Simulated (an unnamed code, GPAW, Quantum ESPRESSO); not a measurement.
# Bands by layer and vacuum level of monolayer Sc2CCl2, part 3 of 7

How far below the vacuum do the levels of monolayer Sc2CCl2 lie, and where along the normal do they sit?

unnamed code, Quantum ESPRESSO 7.5 and GPAW 26.7.0; DFT, LDA, plane-wave PAW, default files, scalar-relativistic (the session's first sound run).

So far, gap on the k-mesh (eV): step 2 (the crystal that the slab is cut from) 0.785.

### Step 4. Bands by layer (continued)

Sums over each group's atoms; a table of it gives point samples, which can step over narrow peaks. Table of DOS of the group by E, zero at the valence-band maximum; 7 of 12 lines; values in states/eV:

```csv
E (eV),layer 1: Cl 3p,other layers: Cl 3p,layer 3: C 2p,layer 2: Sc 3d,inner group: Sc 3d,layer 3: C 2s,layer 2: Sc 4s
-17.5,0,0,0,0,0,0,0
-15.0,0.0133,0.0133,0.00455,0.174,0.174,2.6e-4,0.0751
-12.5,0,0,0,0,0,0,0
-10.0,0,0,0,0,0,0,0
-7.5,4.9e-4,4.9e-4,2.8e-4,0.0339,0.0339,0.182,0.00259
-5.0,1.44,1.44,0.0515,0.165,0.165,0.0194,0.0689
-2.5,1.23,1.23,0.0577,0.187,0.187,0.00567,0.00271
0.0,0.0424,0.0424,0.279,0.0926,0.0926,9.5e-5,2.4e-4
2.5,0.0597,0.0597,0.0759,0.881,0.881,5.6e-4,0.00277
```

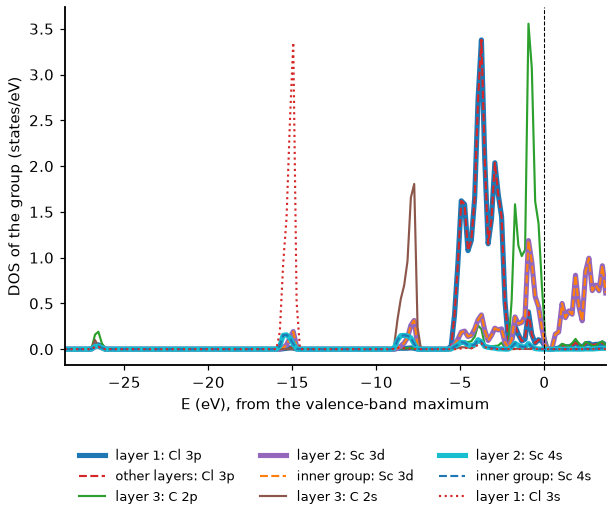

DOS of the group against E.

Simulated valence spectra by photon energy, shown to 13 eV, since a deeper line would dwarf them at some energies; the 100 % can be that line's tail at the edge; this run's widths, added to any smearing of the DOS itself: Gaussian 0.6 eV, Lorentzian 0.05 eV. Table of intensity by binding energy, zero at the valence-band maximum; values in % of the maximum within 13 eV:

```csv
binding energy (eV),21.2 eV,60 eV,250 eV,1486.7 eV,5414.7 eV
0,16.2,20.8,7.37,3.22,2.43
2,24.7,24.7,15.1,11.5,10.8
4,91.8,65.7,91.4,91.1,91.1
6,1.06,0.841,1.07,1.07,1.10
8,11.8,33.4,22.5,22.4,33.3
10,0.0824,0.141,0.144,0.205,0.370
12,-,0.0838,0.119,0.258,0.598
```

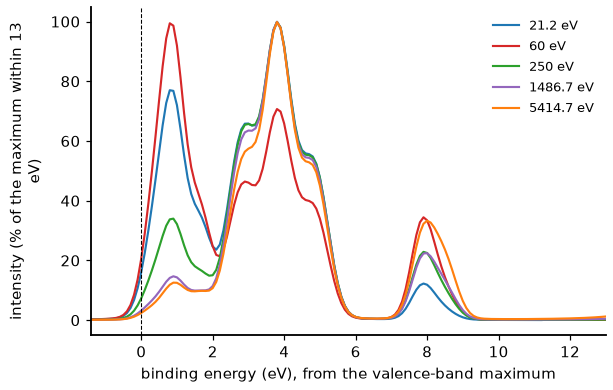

Intensity, plotted against binding energy.

Maxima picked by a test of local sharpness, so broad peaks and shoulders can be missing; peaks within 0.45 eV of a curve's cut are left out. Valence peaks, by row:

```csv
photon energy (eV),binding energy (eV),height (% of the maximum within 13 eV),main shell,its share (%)
21.2,7.922,12.28,Sc 3d,58.67
21.2,3.822,100,Cl 3p,86.3
21.2,2.922,66.01,Cl 3p,87.46
21.2,0.8223,77.56,C 2p,52.24
60,26.52,94.12,Sc 3p,95.5
60,15.07,48.99,Cl 3s,81.94
60,7.922,34.52,C 2s,52.07
60,3.822,70.93,Cl 3p,61.71
60,2.922,46.47,Cl 3p,63.02
60,0.8223,100,Sc 3d,65.36
250,26.52,632.2,Sc 3p,99.54
250,15.07,77.62,Cl 3s,95.42
250,7.922,22.98,C 2s,72.84
250,3.822,100,Cl 3p,89.57
250,2.972,65.8,Cl 3p,91.28
250,0.8723,34.21,Sc 3d,60.06
1487,26.52,1050,Sc 3p,99.63
1487,15.07,243.8,Cl 3s,98.86
1487,7.972,22.6,C 2s,80.83
1487,3.822,100,Cl 3p,91.15
1487,0.9223,14.72,Cl 3p,53.43
5415,26.52,1189,Sc 3p,99.35
5415,15.07,673.8,Cl 3s,99.08
5415,8.022,33.32,C 2s,70.06
5415,3.822,100,Cl 3p,80.36
5415,0.9223,12.65,Cl 3p,54.79
```

The planar mean, electrostatic potential oscillates, so the rows of the table below give means over windows of 1.59 Å about each position, cut where the curve ends. Its maxima inside the range that stand out by 2 % of the span (Å: eV): 8.4: -3.12, 10.0: -4.69, 10.8: -4.69, 12.4: -3.12. Its minima: 7.7: -7.45, 9.2: -11.3, 10.4: -6.33, 11.6: -11.3, 13.1: -7.45.

From the valence-band maximum. Table of planar mean, electrostatic potential by z; means over each step:

```csv
z (Å),"planar mean, electrostatic potential (eV)"
0.80,6.01
2.39,6.01
3.98,6.01
5.57,5.86
7.16,-2.26
8.75,-7.19
10.34,-5.59
11.93,-7.36
13.52,-3.03
15.11,5.78
16.70,6.01
18.29,6.01
19.88,6.01
```

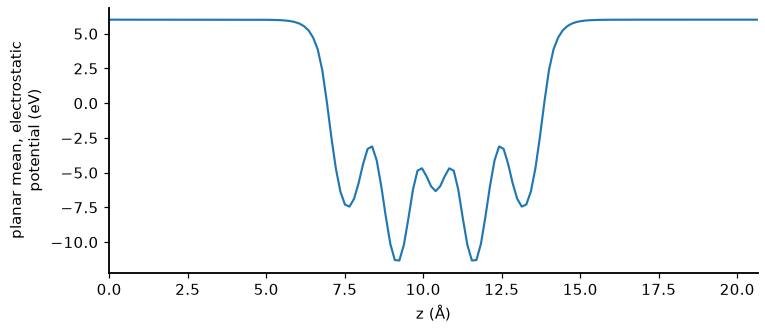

Planar mean, electrostatic potential against z.

The intensity has structure finer than the step of the table below, so its rows give means over 2 eV, whole bins alone (the curve runs from -28.6 to 1.40 eV). Peaks (eV: height): Cl K-beta -3.8: 99.9; Cl K-beta, E along x -3.0: 92.8; Cl K-beta, E along y -3.0: 92.8; Cl K-beta, E along z -3.8: 166; Cl L2,3 -15.1: 99.4.

Shapes are the site's partial DOS without matrix elements, which overweights lines from ligand s bands. Intensity against emission energy less the core level's binding energy, zero at the valence-band maximum; means over each step; 7 of 10 lines; values in % of the unpolarised maximum:

```csv
emission energy less the core level's binding energy (eV),Cl K-beta,"Cl K-beta, E along x","Cl K-beta, E along y","Cl K-beta, E along z","Cl L2,3",Sc L-alpha,C K
-26,0.538,0.502,0.502,0.610,0.263,0.865,1.56
-24,0.0999,0.0983,0.0983,0.103,0.0171,0.0319,0.0126
-22,0.0987,0.0981,0.0981,0.0999,0.0268,0.0304,0.00697
-20,0.120,0.120,0.120,0.121,0.0542,0.0416,0.00675
-18,0.158,0.158,0.158,0.159,0.177,0.0805,0.00792
-16,0.338,0.342,0.342,0.330,27.3,3.11,0.0606
-14,0.377,0.367,0.367,0.397,15.6,2.45,0.0320
-12,0.465,0.465,0.465,0.465,0.143,0.160,0.0179
-10,0.861,0.845,0.845,0.895,0.0666,0.434,0.0314
-8,2.23,2.23,2.23,2.24,0.269,11.1,0.244
-6,16.8,20.4,20.4,9.75,0.0642,4.32,0.487
-4,82.1,71.8,71.8,103,1.03,27.2,4.20
-2,34.6,41.7,41.7,20.3,0.108,35.5,28.5
0,6.05,5.73,5.73,6.69,0.0887,38.2,35.2
```

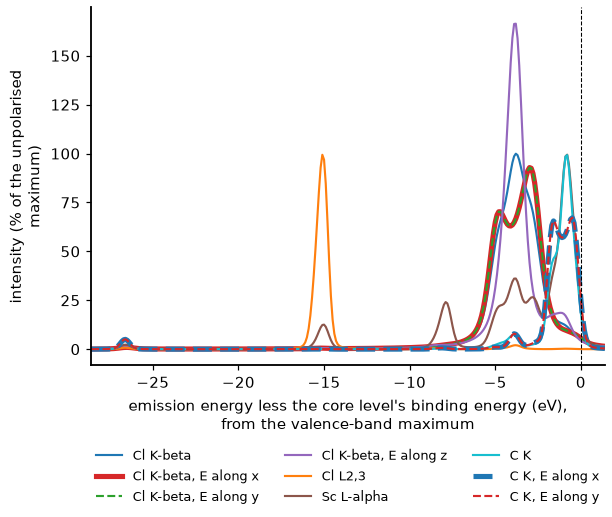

Intensity against emission energy less the core level's binding energy.

Window up to 3.8 eV. Shell moments, by row:

```csv
element,shell,occupied states an atom,centre of occupied part (eV),rms width of occupied part (eV),centre up to the window's top (eV),rms width up to the window's top (eV)
Cl,3s,1.856,-14.85,2.191,-14.8,2.362
Cl,3p,5.365,-3.751,1.914,-3.59,2.137
Sc,4s,0.4516,-8.633,5.869,-8.374,6.057
Sc,3p,5.873,-26.53,0.16,-26.53,0.16
Sc,4p*,0.1882,-4.545,4.279,-2.619,4.874
Sc,3d,1.827,-3.333,4,-0.3527,4.096
C,2s,1.365,-8.183,2.977,-8.17,3.001
C,2p,3.51,-1.845,4.071,-1.642,4.081
```

Shapes are the site's partial DOS without matrix elements, which overweights lines from ligand s bands. Emission peaks, by row:

```csv
line,energy (eV),height (%)
Cl K-beta,-3.772,100
"Cl K-beta, E along x",-4.772,70.45
"Cl K-beta, E along x",-2.972,93.01
"Cl K-beta, E along y",-4.772,70.45
"Cl K-beta, E along y",-2.972,93.01
"Cl K-beta, E along z",-3.822,167.3
"Cl K-beta, E along z",-1.172,18.63
"Cl L2,3",-15.07,100
Sc L-alpha,-15.02,12.67
Sc L-alpha,-7.872,24.2
Sc L-alpha,-3.822,36.33
Sc L-alpha,-2.822,26.68
Sc L-alpha,-0.8223,100
C K,-3.922,7.475
C K,-0.8223,100
"C K, E along x",-26.62,5.054
"C K, E along x",-3.872,7.946
"C K, E along x",-1.572,65.62
"C K, E along x",-0.5223,67.33
"C K, E along y",-26.62,5.054
"C K, E along y",-3.872,7.946
"C K, E along y",-1.572,65.62
"C K, E along y",-0.5223,67.33
"C K, E along z",-0.8723,180.6
```

The spectra weight each projected shell by its atomic cross section (Dirac–Hartree–Slater) and angular factor, for unpolarised light with the analyser at 54.7° from the beam. Broadening, on top of any smearing of the DOS itself: a Gaussian of 0.6 eV and a Lorentzian of 0.05 eV plus 0 times the binding energy (full widths), Fermi edge at 77 K. Each atom is damped by exp[−depth/(λ cos θ)], θ = 30° from the normal, λ from the universal curve. Curves are cut 10 eV under the photon energy, above any shell that the free atom's threshold puts out of reach, or at the lower edge of the window: 11.2 eV at 21.2 eV, 28.6 eV at 60 eV, 28.6 eV at 250 eV, 28.6 eV at 1486.7 eV and 28.6 eV at 5414.7 eV. A star in tables and legends marks shells that hold the states left over by the projection (0.4 % of the filled ones), a stand-in for orbitals that the files don't project on. Dipole terms alone, which is rough above 3 keV; no background, satellites or final-state effects.

Share of each shell in the spectrum's area (%), by photon energy:

```csv
shell,21.2 eV,60 eV,250 eV,1486.7 eV,5414.7 eV
Cl 3s,0.0,8.9,8.2,17.3,34.6
Cl 3p,59.3,22.6,23.1,15.3,9.7
Sc 4s,0.1,0.4,0.3,0.7,1.6
Sc 3p,0.0,17.0,59.5,64.2,52.3
Sc 3d,20.8,35.8,5.7,0.8,0.2
C 2s,1.5,4.8,2.2,1.6,1.5
C 2p,18.2,10.6,1.0,0.1,0.0
```

Regions along c: top from 11.5 to 17.3 Å, middle from 9.8 to 11.0 Å. The top region's edge passes close to a layer, so the weights are only a guide.

States with weight above 0.08 nearest the zero at K of the zone, within the window kept, -5.4 to 4.1 eV (levels that the program groups as degenerate share a row):

```csv
E (eV),"weight, total","weight, top","weight, middle"
-4.63,1.00,0.48,0.01
-4.63,1.00,0.48,0.01
-4.36,2.00,0.96,0.06
-3.59,2.00,0.95,0.02
-1.59,2.00,0.18,1.30
-0.68,1.00,0.16,0.32
3.03,1.00,0.32,0.11
3.44,2.00,0.50,0.41
```

States with weight above 0.08 nearest the zero at Γ of the zone, within the window kept, -5.4 to 4.1 eV (levels that the program groups as degenerate share a row):

```csv
E (eV),"weight, total","weight, top","weight, middle"
-4.85,1.00,0.42,0.06
-3.84,1.00,0.46,0.07
-2.49,2.00,0.87,0.15
-2.25,2.00,0.97,0.01
-1.05,1.00,0.23,0.24
0.00,2.00,0.34,0.97
2.50,2.00,0.53,0.31
2.69,1.00,0.31,0.19
4.06,2.00,0.61,0.18
4.07,2.00,0.60,0.20
```

States with weight above 0.08 nearest the zero at M of the zone, within the window kept, -5.4 to 4.1 eV (levels that the program groups as degenerate share a row):

```csv
E (eV),"weight, total","weight, top","weight, middle"
-5.18,1.00,0.48,0.02
-3.83,1.00,0.43,0.06
-3.64,1.00,0.47,0.01
-2.97,1.00,0.47,0.03
-2.89,1.00,0.49,0.00
-1.91,1.00,0.14,0.58
-0.81,1.00,0.17,0.31
-0.30,1.00,0.10,0.65
0.66,1.00,0.27,0.20
3.85,1.00,0.31,0.18
```

The largest force component on a free atom is 0.100 eV/Å. The relaxation held a dispersion term that this run leaves out, so the two needn't agree; the term doesn't enter the levels.

Run time: 2.5 s on 8 threads of Arm Neoverse V2, shared host (unnamed code, SCF, states at listed k-points, fields at the nuclei and DOS, LDA, Sc2CCl2, 5 atoms, k-mesh 12×12×1, cutoff 420 eV).

(Part 3 of 7 ends here.)

[Logs are printed without paths, hosts, clocks, repeated set-up lines and the standing remarks that a program may print on its own settings, such as how far it seeks lower states.]

[Hosts, paths, dates, database ids (printed as entryN), source tags and the programs' standing remarks are cut or masked in the printed files.]

[Maps of the electrostatic potential energy from the unnamed code leave out the sawtooth potential of an applied field or a dipole correction, so their vacuum need not be flat; work functions include it.]
